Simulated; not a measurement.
# Magnetic state of CrBrO from several starts

Aim: find out whether CrBrO carries moments, and which collinear order costs least.

Calculated with an electronic-structure code; PBEsol with U = 3.5 eV on Cr d; plane-wave spin-polarised DFT, collinear, default PAW files, self-consistent single point.

## 1. Set-up

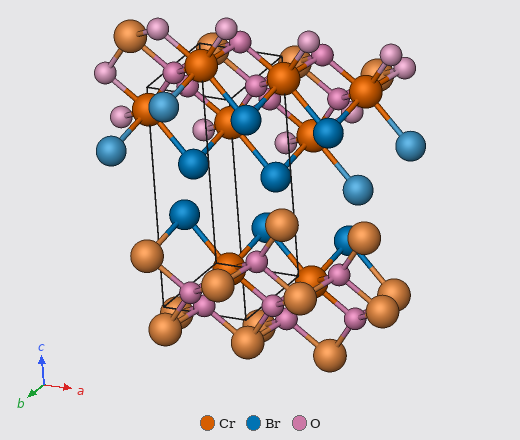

Start, viewed from a free direction; chromium orange, bromine blue, oxygen pink. 2×1×1 cells are drawn. Some periodic images of atoms are drawn too.

## 2. Run 1 (ferro ++)

A self-consistent run from these starting moments shows which magnetic state they lead to.

All moments start parallel, the simplest order.

input.yaml

```yaml
crystal:
  lattice:
    - [3.232, 0.0, 0.0]
    - [0.0, 3.863, 0.0]
    - [0.0, 0.0, 8.36]
  atoms:
    - { symbol: Cr, position: [0.5, 0.5, 0.102], spin: 3.0 }
    - { symbol: Cr, position: [0.0, 0.0, 0.898], spin: 3.0 }
    - { symbol: Br, position: [0.0, 0.5, 0.32] }
    - { symbol: Br, position: [0.5, 0.0, 0.68] }
    - { symbol: O, position: [0.0, 0.5, 0.965] }
    - { symbol: O, position: [0.5, 0.0, 0.035] }
magnetization:
  spin_polarized: true
kpoints:
  mp_grid: { grid: [10, 8, 4] }
hamiltonian:
  xc: pbesol
  hubbard:
    sites: [{ species: Cr, l: d, u_eff: 3.5 }]
    projectors: ortho-atomic
scf:
  occupations: { method: fermi_dirac, width: 0.1 }
checkpoint:
  write: ground.run
  compress: false
  write_wavefunctions: false
  write_every: 100000
```

Launch:

```bash
$ dft run input.yaml --threads 4 --pin off --max-ram 8192MiB --backend cpu --events-out ev --progress --plain --runs-dir out
```

The runs that follow: order 2, typed as antiferro +−; order 3, typed as antiferro q=(1/2,0,0) +−+−; run 4 (antiferro q=(0,1/2,0) +−+−); run 5 (antiferro q=(1/2,1/2,0) +−+−); energies of the orders; do the couplings give these energies?. Settings of the main run: cutoff 420 eV, 10×8×4 k-mesh, Fermi-Dirac occupations, smearing width 0.1 eV, start orbitals atoms, PAW set soft 2.

What does the calculation give for the largest site moment in that state?

Of the runs that finished, the ferromagnetic state from the start «ferro ++» lies lowest, with moments up to 2.49 μB, 16 meV a magnetic atom below the next, an antiferromagnetic state. The moments on Cr change by no more than 3 % between the orders, so they keep their size. The couplings rank the orders as the self-consistent runs do; the largest miss is 5.56 meV, on an order at 45.2 meV.

* lowest state found: ferromagnetic (started as ferro ++)
* largest site moment in that state: 2.49 μB
* net moment a cell in that state: 6 μB
* next state: antiferromagnetic, 16.0 meV a magnetic atom higher

Wall times in the study that this comes from, which may hold more runs than are used here (PBEsol+U, spin-polarised, CrBrO, cutoff 420 eV), all on 4 threads of Intel Xeon Platinum 8488C (Sapphire Rapids), shared host:

| run | atoms | k-mesh | runs | wall time |
| --- | --- | --- | --- | --- |
| SCF | 6 | 10×8×4 | 2 | 14 to 19 s each |
| SCF | 12 | 5×8×4 | 1 | 22 s |
| SCF | 12 | 10×4×4 | 1 | 16 s |
| SCF | 12 | 6×8×4 | 1 | 38 s |
| SCF, exchange couplings and bands, from a saved state | 6 | 10×8×4 | 1 | 4.9 min |

Each time is that of one step. Some steps read the files of earlier runs, which need not all be listed here.

[Logs and program files are shortened in this print: banners, set-up blocks, solver, clock and traceback lines can be left out without a mark of their own.]

[Logs are printed without paths, hosts, clocks, repeated set-up lines and the standing remarks that a program may print on its own settings, such as how far it seeks lower states.]

[Hosts, paths, dates, database ids (printed as entryN), source tags and the programs' standing remarks are cut or masked in the printed files.]

[Where a cell is said to come from a database of computed structures, the database is the Materials Project.]
